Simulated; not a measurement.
# Monolayer VOF2: surface electronic structure, part 2 of 4

Aim: the bands that angle-resolved photoemission would see on monolayer VOF2, and the vacuum level.

DFT, r2SCAN+U, plane-wave PAW, default files, scalar-relativistic.

So far, gap on the k-mesh (eV): step 2 (the crystal that the slab is cut from) 2.02.

### 3. Relaxation

System of this step: VOF2. The cell holds 4 atoms: 2 F, 1 V and 1 O. Its edges and angles: a = 3.732 Å, b = 3.085 Å, c = 17.495 Å, α = 90.0°, β = 90.0°, γ = 90.0°. It derives from VOF2. How the cell was made: sheets cut from a layered crystal; 1 sheet. Regions: L1, 1 atom (1 F); L2, 2 atoms (1 V and 1 O); L3, 1 atom (1 F). Vacuum lies along c.

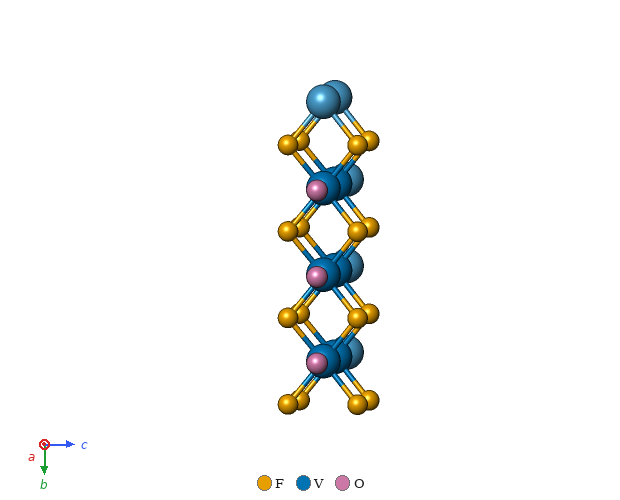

The cell of this step (fluorine orange, vanadium blue, oxygen pink). 2×3×1 cells are drawn. Some periodic images of atoms are drawn too.

Levels and vacuum steps follow bond lengths, so the atoms are relaxed first. A dispersion term is on.

input.yaml

```yaml
crystal:
  lattice:
    - [3.731866115, 0.0, 0.0]
    - [0.0, 3.085137196, 0.0]
    - [0.0, 0.0, 17.4951214101]
  atoms:
    - { symbol: F, position: [0.522729, 0.019705806, 0.571309062] }
    - { symbol: V, position: [0.4688635, 0.519778769, 0.5], spin: 2.0 }
    - { symbol: O, position: [0.0182465, 0.519778769, 0.5] }
    - { symbol: F, position: [0.522729, 0.019851732, 0.428690938] }
magnetization:
  spin_polarized: true
kpoints:
  mp_grid: { grid: [6, 8, 1] }
scf:
  occupations: { method: fermi_dirac, width: 0.02 }
  n_extra_bands: 8
hamiltonian:
  xc: r2scan
  pseudopotentials: { kind: paw }
  dispersion: d3bj
  hubbard: [{ species: V, l: d, u_eff: 1.6 }]
output:
  forces: true
  write_potential: true
  volumetric_format: []
relax:
  f_tol: 0.03
  max_steps: 45
```

The run is started by

```
> dft run input.yaml --threads 2 --pin off --max-ram 4096MiB --backend cpu --events-out ev --progress --plain --runs-dir out
```

Numbers of over 12 decimals in the logs are rounded to 6 here.

The log of the run:

```text
Warning: the engine holds no damping parameters fitted to this dispersion correction and functional, so the run takes those fitted to r2scan beside the three-body term, which d3bj leaves out (hamiltonian.dispersion, under Limitations)
[...]
Crystal: 4 atoms, lattice volume = 201.427 Å³
Basis set: ecut = 500 eV, 5125 PW (Γ), exchange–correlation on 120×96×512 points (64 copies of the dense FFT grid, shifted against one another)
Bands: 25, of which v1, the nominal top of the filled ones, is band 17 counted from 1 (16 counted from 0)
Symmetry: 2 space group operations
[...]
k-points: 20 of 48 (time reversal used)
[...]
Starting moments: Σ|m| = 2 μB on 1 of 4 sites
[...]
SCF iter   1: F=—  HF=-5110.414745 eV  |F-HF|=—  |Δ(HF+E_count)|=         —  Δρ=5.80e-2 (↑5.80e-2 ↓4.39e-2)  dr2=1.99e1  dr2_τ=3.12e-1  dr2_m=5.62e-1  M=1.000 μB ∫|m|=1.242 μB  β_m=0.30  ethr=3.10e-3  ⟨swp⟩=6.9  Hψ=4868  notcnv=0
[...]
SCF iter   2: F=—  HF=-5106.516029 eV  |F-HF|=—  |Δ(HF+E_count)|=    3.90e0  Δρ=2.22e-2 (↑2.22e-2 ↓1.63e-2)  dr2=1.53e0  dr2_τ=7.93e-2  dr2_m=2.73e-1  M=1.000 μB ∫|m|=1.611 μB  β_m=0.30  ethr=3.10e-3  ⟨swp⟩=3.2  Hψ=2402  notcnv=0  defer=134  κ⁻¹=1.0e0(r=1)
[...]
spin=Collinear: Resta preconditioning applied to the charge; magnetization (m = ρ↑ − ρ↓) channel mixes plain (no charge-response kernel on spin).
SCF iter   3: F=—  HF=-5106.766882 eV  |F-HF|=—  |Δ(HF+E_count)|=   2.51e-1  Δρ=1.57e-2 (↑1.57e-2 ↓1.08e-2)  dr2=3.53e-1  dr2_τ=2.34e-2  dr2_m=1.45e-1  M=1.000 μB ∫|m|=1.717 μB  β_m=1.00  ethr=3.10e-3  ⟨swp⟩=2.6  Hψ=1752  notcnv=0  defer=141  κ⁻¹=8.4e-3(r=2)
[...]
SCF iter  13: F=-5107.151465 eV  HF=-5107.151457 eV  |F-HF|=8.13e-6  |Δ(HF+E_count)|=   3.10e-5  Δρ=1.78e-5 (↑1.78e-5 ↓1.48e-5)  dr2=3.74e-7  dr2_τ=3.28e-8  dr2_m=2.86e-7  M=1.000 μB ∫|m|=1.456 μB  ethr=1.73e-9  ⟨swp⟩=7.1  Hψ=6637  notcnv=0
SCF 1 converged in 13 iterations: F = -5107.151465 eV  dr2 = 3.74e-7
[...]
relax step   1: F+E_penalty+E_count = -5107.15146538 eV  Δ(F+E_penalty+E_count) = +0.000e0 eV  max|allowed force component| = 1.427e0 eV/Å  Δτ_max = 0.0000 Å  (13 SCF iters, dr2 threshold 2.25e-5 eV, accepted)
[...]
Starting moments: Σ|m| = 2 μB on 1 of 4 sites; this step starts from the density that it was given
[...]
iter 1 solved again at ethr=5.25e-5 eV; its pass at ethr=3.10e-3 eV (dr2=1.73e-2 eV) is discarded
[...]
SCF iter   6: F=-5107.196353 eV  HF=-5107.196340 eV  |F-HF|=1.35e-5  |Δ(HF+E_count)|=   4.47e-5  Δρ=4.39e-5 (↑4.39e-5 ↓3.94e-5)  dr2=2.92e-6  dr2_τ=2.04e-7  dr2_m=6.24e-7  M=1.000 μB ∫|m|=1.431 μB  ethr=6.66e-8  ⟨swp⟩=10.0  Hψ=6470  notcnv=0
SCF 2 converged in 6 iterations: F = -5107.196353 eV  dr2 = 2.92e-6
  Residual-converged pass: ⟨swp⟩=1.0  Hψ=1161  notcnv=0  max |occ|·‖R‖ = 7.0e-9 eV (tolerance 1.0e-8 eV)  dr2=2.92e-6  dr2_τ=2.04e-7  dr2_m=6.24e-7  dr2_onsite=9.47e-6  max |Δocc| = 0.0e0
relax step   2: F+E_penalty+E_count = -5107.19635306 eV  Δ(F+E_penalty+E_count) = -4.489e-2 eV  max|allowed force component| = 1.042e0 eV/Å  Δτ_max = 0.0293 Å  (6 SCF iters, dr2 threshold 1.00e-4 eV, accepted)
SCF iter   1: F=—  HF=-5107.198040 eV  |F-HF|=—  |Δ(HF+E_count)|=         —  Δρ=2.49e-3 (↑2.49e-3 ↓2.26e-3)  dr2=4.63e-2  dr2_τ=2.43e-2  dr2_m=1.05e-3  M=1.000 μB ∫|m|=1.433 μB  β_m=1.00  ethr=3.93e-4  ⟨swp⟩=4.0  Hψ=2818  notcnv=0  defer=160
[...]
SCF iter   7: F=-5107.221340 eV  HF=-5107.221332 eV  |F-HF|=7.95e-6  |Δ(HF+E_count)|=   2.85e-5  Δρ=2.72e-5 (↑2.72e-5 ↓1.82e-5)  dr2=8.84e-7  dr2_τ=5.48e-8  dr2_m=5.77e-7  M=1.000 μB ∫|m|=1.385 μB  ethr=1.42e-8  ⟨swp⟩=7.6  Hψ=6113  notcnv=0
SCF 3 converged in 7 iterations: F = -5107.221340 eV  dr2 = 8.84e-7
[...]
relax step   3: F+E_penalty+E_count = -5107.22133976 eV  Δ(F+E_penalty+E_count) = -2.499e-2 eV  max|allowed force component| = 1.188e-1 eV/Å  Δτ_max = 0.0246 Å  (7 SCF iters, dr2 threshold 6.79e-5 eV, accepted)
[...]
relax step   4: F+E_penalty+E_count = -5107.22279237 eV  Δ(F+E_penalty+E_count) = -1.453e-3 eV  max|allowed force component| = 5.519e-2 eV/Å  Δτ_max = 0.0061 Å  (8 SCF iters, accepted)
[...]
relax step   5: F+E_penalty+E_count = -5107.22296795 eV  Δ(F+E_penalty+E_count) = -1.756e-4 eV  max|allowed force component| = 3.615e-2 eV/Å  Δτ_max = 0.0047 Å  (7 SCF iters, accepted)
SCF iter   1: F=—  HF=-5107.222908 eV  |F-HF|=—  |Δ(HF+E_count)|=         —  Δρ=1.03e-4 (↑1.03e-4 ↓5.17e-5)  dr2=1.89e-5  dr2_τ=4.67e-5  dr2_m=4.58e-6  M=1.000 μB ∫|m|=1.379 μB  β_m=1.00  ethr=2.82e-7  ⟨swp⟩=2.0  Hψ=2448  notcnv=0  defer=160
[...]
SCF iter   5: F=-5107.222993 eV  HF=-5107.222993 eV  |F-HF|=4.64e-8  |Δ(HF+E_count)|=   4.73e-7  Δρ=5.45e-6 (↑4.90e-6 ↓5.45e-6)  dr2=4.75e-8  dr2_τ=3.65e-9  dr2_m=4.35e-10  M=1.000 μB ∫|m|=1.380 μB  ethr=3.03e-10  ⟨swp⟩=7.0  Hψ=5698  notcnv=0
SCF 6 converged in 5 iterations: F = -5107.222993 eV  dr2 = 4.75e-8
relax step   6: F+E_penalty+E_count = -5107.22299290 eV  Δ(F+E_penalty+E_count) = -2.495e-5 eV  max|allowed force component| = 7.425e-4 eV/Å  Δτ_max = 0.0012 Å  (5 SCF iters, accepted)
NSCF: frozen V_eff on 20 k-points
the band table was solved once a step of the walk had ended and its energy, with any forces and stress, was formed, with the checks that follow a solve (5681 applications of the Hamiltonian). They found nothing against the state; the energy, forces and stress were not computed again (output.eigenvalues in the input reference)
[...]
SCF iter   3: F=-5107.222993 eV  HF=-5107.222993 eV  |F-HF|=4.75e-9  |Δ(HF+E_count)|=   2.89e-8  Δρ=1.18e-6 (↑1.18e-6 ↓9.47e-7)  dr2=2.33e-9  dr2_τ=1.55e-10  dr2_m=2.21e-10  M=1.000 μB ∫|m|=1.380 μB  ethr=6.32e-11  ⟨swp⟩=5.4  Hψ=4986  notcnv=0
SCF 7 converged in 3 iterations: F = -5107.222993 eV  dr2 = 2.33e-9
[...]
WARN: The output density's exchange-correlation potential varies sharply where the density is thin. Do not read a vacuum level from v_tot or v_xc, or from such a field of the output density. On a cell that repeats whose density bears no net charge and no dipole along the vacuum's axis use v_es (v_loc + v_h of the components); under efield.dipole_correction with no amplitude use v_es + v_field, which holds any externa [...]
SCF converged after 3 iterations
Stability not checked: this state was not tested for a lower state beside it, because the mixer in use, unlike msr1, does not test its closes by its own steps (another_mixer; see scf.mixing.algorithm and scf.lower_state_search)
an eigenvalue changed by more than its tolerance at an iteration that met the thresholds in force, so the SCF went on 1 time: the last check found none over its tolerance
Magnetization: 1.0000 μB (17.0000 up, 16.0000 down)
Absolute magnetization: 1.3803 μB (∫|ρ↑−ρ↓|, with the PAW one-centre terms)
[...]
Per-site moments (μB) at R_I (Å): [(0.00858953, 0.813234), (0.768263, 0.668836), (-0.142090, 0.668836), (0.00858953, 0.813234)]
Free energy (F): -5107.222993 eV
[...]
Internal energy: -5107.222993 eV  (E = F + TS)
E sigma→0 (E₀):  -5107.222993 eV
Fermi energy:    -4.059410 eV
[...]
--- Forces (eV/Å), atoms counted from 1 ---
  atom   1  F      0.00009630     0.00000663     0.00016247
  atom   2  V     -0.00027305     0.00000000     0.00000000
  atom   3  O      0.00024229     0.00000000    -0.00000000
  atom   4  F      0.00009630    -0.00000663    -0.00016247
  max |Σ_I F_I| component: 1.62e-4 eV/Å
--- Band table (eV; the first three rows and the last of 40) ---
  k-point 0 ↑: bands = [... 13 lower, -7.2084, -7.1628, -6.6302, -5.1640, -2.8817, -2.7733, -1.4003, -0.0977, ... 4 higher]
  k-point 1 ↑: bands = [... 13 lower, -7.1971, -7.1298, -6.7298, -5.2116, -2.8824, -2.8242, -1.3612, -0.2608, ... 4 higher]
  k-point 2 ↑: bands = [... 13 lower, -7.3117, -7.0593, -6.9378, -5.3360, -2.9111, -2.8553, -1.3190, -0.5731, ... 4 higher]
  k-point 19 ↓: bands = [... 13 lower, -8.1076, -7.9872, -6.7664, -0.7278, -0.6786, -0.6773, -0.5701, 2.2897, ... 4 higher]
Occupation matrices written to <dir>
--- The result so far, ahead of a search for a lower minimum behind the relaxation; the run's own can be another ---
--- Relaxed structure (6 steps of the walk, 6 accepted, 0 SCFs on fresh bases) ---
  F+E_penalty+E_count = -5107.22299290 eV   max|allowed force component| = 7.425e-4 eV/Å
  atoms:
    - { symbol: F, position: [0.522692, 0.019779, 0.568921] }
    - { symbol: V, position: [0.460832, 0.519779, 0.5] }
    - { symbol: O, position: [0.026352, 0.519779, 0.5] }
    - { symbol: F, position: [0.522692, 0.019779, 0.431079] }
--- Search for a lower minimum behind the relaxation: the rows below count on from the relaxation's ---
SCF iter   1: F=-5094.843744 eV  HF=-5110.041233 eV  |F-HF|=1.52e1  |Δ(HF+E_count)|=         —  Δρ=6.03e-2 (↑6.03e-2 ↓4.33e-2)  dr2=1.84e1  dr2_τ=3.34e-1  dr2_m=9.08e-1  M=1.000 μB ∫|m|=1.253 μB  β_m=0.30  ethr=3.10e-3  ⟨swp⟩=6.8  Hψ=4978  notcnv=0
[...]
SCF iter  16: F=-5107.222993 eV  HF=-5107.222993 eV  |F-HF|=4.97e-8  |Δ(HF+E_count)|=   4.09e-7  Δρ=7.92e-7 (↑7.92e-7 ↓7.89e-7)  dr2=2.01e-9  dr2_τ=1.21e-10  dr2_m=2.67e-10  M=1.000 μB ∫|m|=1.380 μB  ethr=7.29e-11  ⟨swp⟩=3.1  Hψ=2123  notcnv=0
SCF 1 converged in 16 iterations: F = -5107.222993 eV  dr2 = 2.01e-9
a single-point calculation of the run's input, under the relaxation's own `scf.mixing.negative_modes` where the relaxation goes by `scf.lower_state_search: light` itself or types `scf.max_iter`, was made at the relaxed geometry, from the atoms, in 16 SCF iterations in all. It converged +0.0 meV from the relaxation's final energy, with moments (0.01, 0.77, -0.14, 0.01 Bohr magnetons, atom by atom), which does not count as lower, and the relaxation's result stands. No further magnetic order was relaxed to its end, and one can end lower (see `relax.adjacent_minimum`). Of the state that the single point found these notices stand: [rest of the remark cut]
SCF converged after 3 iterations
[...]
Magnetization: 1.0000 μB (17.0000 up, 16.0000 down)
Absolute magnetization: 1.3803 μB (∫|ρ↑−ρ↓|, with the PAW one-centre terms)
[...]
Per-site moments (μB) at R_I (Å): [(0.00858953, 0.813234), (0.768263, 0.668836), (-0.142090, 0.668836), (0.00858953, 0.813234)]
Free energy (F): -5107.222993 eV
[...]
Internal energy: -5107.222993 eV  (E = F + TS)
E sigma→0 (E₀):  -5107.222993 eV
Fermi energy:    -4.059410 eV
[...]
--- Forces (eV/Å), atoms counted from 1 ---
  atom   1  F      0.00009630     0.00000663     0.00016247
  atom   2  V     -0.00027305     0.00000000     0.00000000
  atom   3  O      0.00024229     0.00000000    -0.00000000
  atom   4  F      0.00009630    -0.00000663    -0.00016247
  max |Σ_I F_I| component: 1.62e-4 eV/Å
--- Band table (eV; the first three rows and the last of 40) ---
  k-point 0 ↑: bands = [... 13 lower, -7.2084, -7.1628, -6.6302, -5.1640, -2.8817, -2.7733, -1.4003, -0.0977, ... 4 higher]
  k-point 1 ↑: bands = [... 13 lower, -7.1971, -7.1298, -6.7298, -5.2116, -2.8824, -2.8242, -1.3612, -0.2608, ... 4 higher]
  k-point 2 ↑: bands = [... 13 lower, -7.3117, -7.0593, -6.9378, -5.3360, -2.9111, -2.8553, -1.3190, -0.5731, ... 4 higher]
  k-point 19 ↓: bands = [... 13 lower, -8.1076, -7.9872, -6.7664, -0.7278, -0.6786, -0.6773, -0.5701, 2.2897, ... 4 higher]
--- Relaxed structure (6 steps of the walk, 6 accepted, 0 SCFs on fresh bases) ---
  F+E_penalty+E_count = -5107.22299290 eV   max|allowed force component| = 7.425e-4 eV/Å
  atoms:
    - { symbol: F, position: [0.522692, 0.019779, 0.568921] }
    - { symbol: V, position: [0.460832, 0.519779, 0.5] }
    - { symbol: O, position: [0.026352, 0.519779, 0.5] }
    - { symbol: F, position: [0.522692, 0.019779, 0.431079] }
```

Elapsed: 2 min, on 2 threads of Intel Xeon 6975P-C (Granite Rapids), shared host; peak memory 1.1 GiB; 3.9 min of CPU time.

The steps of the relaxation:

```tsv
step	energy less that of the first step (eV)	largest force component (eV/Å)
1	0.0000	1.4265
2	-0.0449	1.0422
3	-0.0699	0.1188
4	-0.0713	0.0552
5	-0.0715	0.0361
6	-0.0715	0.0007
6	-0.0715	0.0007
```

The run keeps the 2 symmetry operations that it works with, so distortions that break them were not tested.

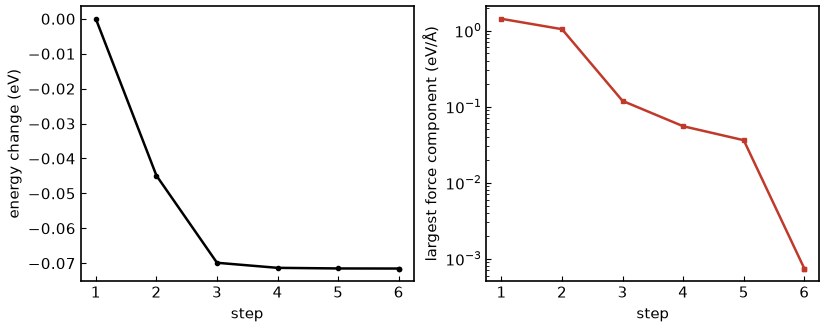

Energy and largest force along the relaxation.

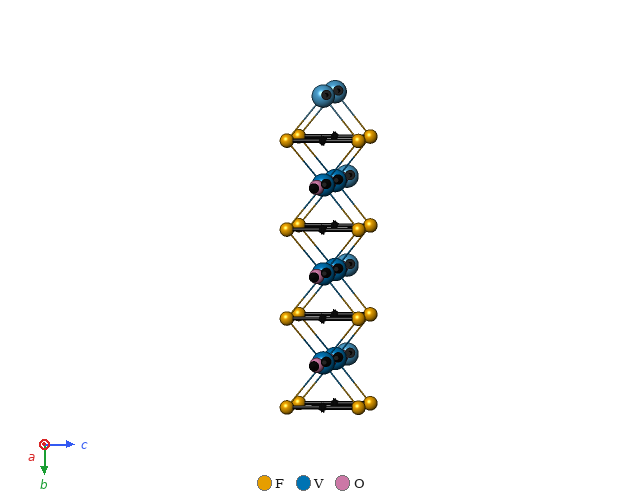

Displacements in the relaxation, exaggerated; the longest in the cell stands for 0.04 Å. 2×3×1 cells are drawn. Some periodic images of atoms are drawn too.

The atoms that moved most (Å):

```tsv
atom	dx	dy	dz	length
F4	0.000	0.000	0.042	0.042
F1	0.000	0.000	-0.042	0.042
O3	0.030	0.000	0.000	0.030
V2	-0.030	0.000	0.000	0.030
```

The relaxed structure:

```xyz
4
Lattice="3.7319 0.0000 0.0000 0.0000 3.0851 0.0000 0.0000 0.0000 17.4951" Properties=species:S:1:pos:R:3
F     1.9506    0.0610    9.9533
V     1.7198    1.6036    8.7476
O     0.0983    1.6036    8.7476
F     1.9506    0.0610    7.5418
```

Numbers from this step:

| Quantity | Value |
| --- | --- |
| free energy | -5107.2230 eV |
| Fermi energy | -4.059 eV |
| magnetization | 1 μB |
| absolute magnetization | 1.380 μB |
| site moments | 0.008590, 0.7683, -0.1421, 0.008590 μB |
| gap on the k-mesh | 2.216 eV |
| ionisation potential, upper face | 8.139 eV |
| upper vacuum level less the lowest empty level (Kohn–Sham affinity) | 5.923 eV |
| ionisation potential, lower face | 8.139 eV |

The relaxation ends 18 meV an atom lower, with a largest force component of 7.4e-4 eV/Å.

[end of part 2 of 4]

[Logs are printed without paths, hosts, clocks, repeated set-up lines and the standing remarks that a program may print on its own settings, such as how far it seeks lower states.]

[Hosts, paths, dates, database ids (printed as entryN), source tags and the programs' standing remarks are cut or masked in the printed files.]

[Maps of the electrostatic potential energy from the program leave out the sawtooth potential of an applied field or a dipole correction, so their vacuum need not be flat; work functions include it.]
